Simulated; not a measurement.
# Geometry relaxation of CHSi8 (part 1 of 4)

The run: geometry relaxation of CHSi8 (slab, 10 atoms in the cell). Method and program: DFT PBE, scalar-relativistic, plane waves, PAW, spin-polarised.

The structure derives from a Materials Project entry. The input holds or restrains some coordinates. Forces given for the steps count only the free coordinates.

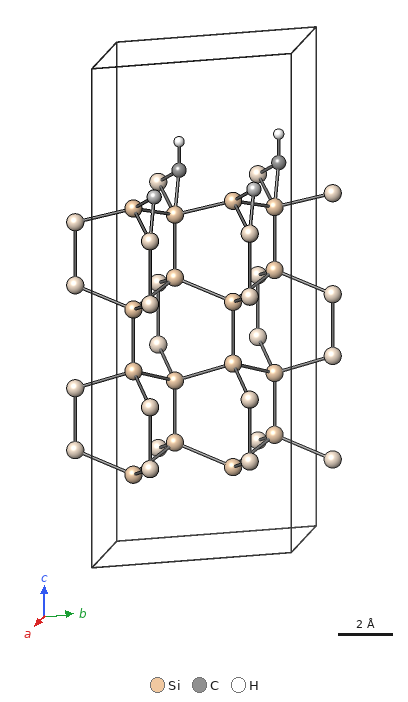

The starting structure (ball-and-stick view of the 1 × 2 repeat of the cell, with the vacuum cut short, seen slightly off an axis; neighbours outside the cell are drawn fainter). An atom can appear more than once, as a periodic image.

Input
```yaml
crystal:
  lattice:
    - [3.8512806327, 0.0, 0.0]
    - [-1.9256403163, 3.335306865, 0.0]
    - [0.0, 0.0, 26.84677313]
  atoms:
    - { symbol: Si, position: [0.6666666667, 0.3333333333, 0.1489936977] }
    - { symbol: Si, position: [0.3333333333, 0.6666666667, 0.1788339219] }
    - { symbol: Si, position: [0.3333333333, 0.6666666667, 0.2675372317] }
    - { symbol: Si, position: [0.6666666667, 0.3333333333, 0.2973774559] }
    - { symbol: Si, position: [0.6666666667, 0.3333333333, 0.3858915985] }
    - { symbol: Si, position: [0.3333333333, 0.6666666667, 0.4151488273] }
    - { symbol: Si, position: [0.3333333333, 0.6666666667, 0.5054937809] }
    - { symbol: Si, position: [0.6666666667, 0.3333333333, 0.5306698522] }
    - { symbol: C, position: [1.1666666667, 0.6666666667, 0.5627898465], spin: 1.0 }
    - { symbol: H, position: [1.1666666667, 0.6666666667, 0.6037631133] }
basis:
  ecutwfc: 420
kpoints:
  mp_grid: { grid: [9, 9, 1] }
hamiltonian:
  xc: pbe
scf:
  occupations: { method: gaussian, width: 0.05 }
output:
  forces: true
  eigenvalues: true
  populations: true
magnetization:
  spin_polarized: true
relax:
  adjacent_minimum: "off"
  f_tol: 0.025
  max_steps: 16
  constraints: [{ sites: [0, 1, 2, 3, 4, 5, 6, 7] }, { sites: [8, 9], fix: xy }]
efield:
  axis: 3
  dipole_correction: true
  ramp_width: 0.04
```

Hardware: 1 thread of Arm Neoverse V1, 24 GiB of memory available, shared host.

Launch command:
```bash
dft run input.yaml --threads 1 --pin off --max-ram 3072MiB --backend cpu --events-out ev --progress --plain --runs-dir out
```

Log
```
Engine: dft, aarch64-unknown-linux-gnu
Pseudopotentials: kind: paw
Pseudopotential: Si, paw, valence charge 4, recommended cutoff 420 eV (normal), Si.paw
Pseudopotential: C, paw, valence charge 4, recommended cutoff 420 eV (normal), C.paw
Pseudopotential: H, paw, valence charge 1, recommended cutoff 420 eV (normal), H.paw
Functional definition: PBE
  parameter kappa = 0.804
  parameter beta = 0.06672455060314922
  exchange = pbe_x(kappa = kappa, mu = beta*pi^2/3)
  correlation = pbe_c(beta = beta)
Crystal: 10 atoms, lattice volume = 344.852 Å³
Basis set: ecut = 420 eV, 6773 PW (Γ), exchange–correlation on 54×54×360 points (8 copies of the dense FFT grid, shifted against one another)
Bands: 29, of which v1, the nominal top of the filled ones, is band 19 counted from 1 (18 counted from 0)
Symmetry: 1 space group operations
k-points: 41 of 81 (time reversal used)
Non-local potential: Si, projectors of the file, l = 0: 2, l = 1: 2, l = 2: 2
Non-local potential: C, projectors of the file, l = 0: 2, l = 1: 2, l = 2: 1
Non-local potential: H, projectors of the file, l = 0: 2, l = 1: 1
PAW form: soft (Blöchl's): semilocal exchange-correlation on the pseudo side does not see the compensation charge
PAW one-centre angular grid: Si, 110 points (default); XC on 64 Gauss nodes
PAW one-centre angular grid: C, 110 points (default); XC on 64 Gauss nodes
PAW one-centre angular grid: H, 110 points (default); XC on 64 Gauss nodes
Initial density: superposition of atomic densities (neutral atoms: chi_scale 0, normalization atom)
Starting moments: Σ|m| = 1 μB on 1 of 10 sites
Initial wavefunctions: pseudopotential atomic-orbital guess
Functional: x = pbe(κ = 0.804, μ = 0.2195149727645171), c = pbe(β = 0.06672455060314922)
```

Timing: the PBE relaxation behind this (10 atoms in its input) took 10 min (wall time) on one thread of Arm Neoverse V1. The machine was shared, so the time is rough. The program was a development build.
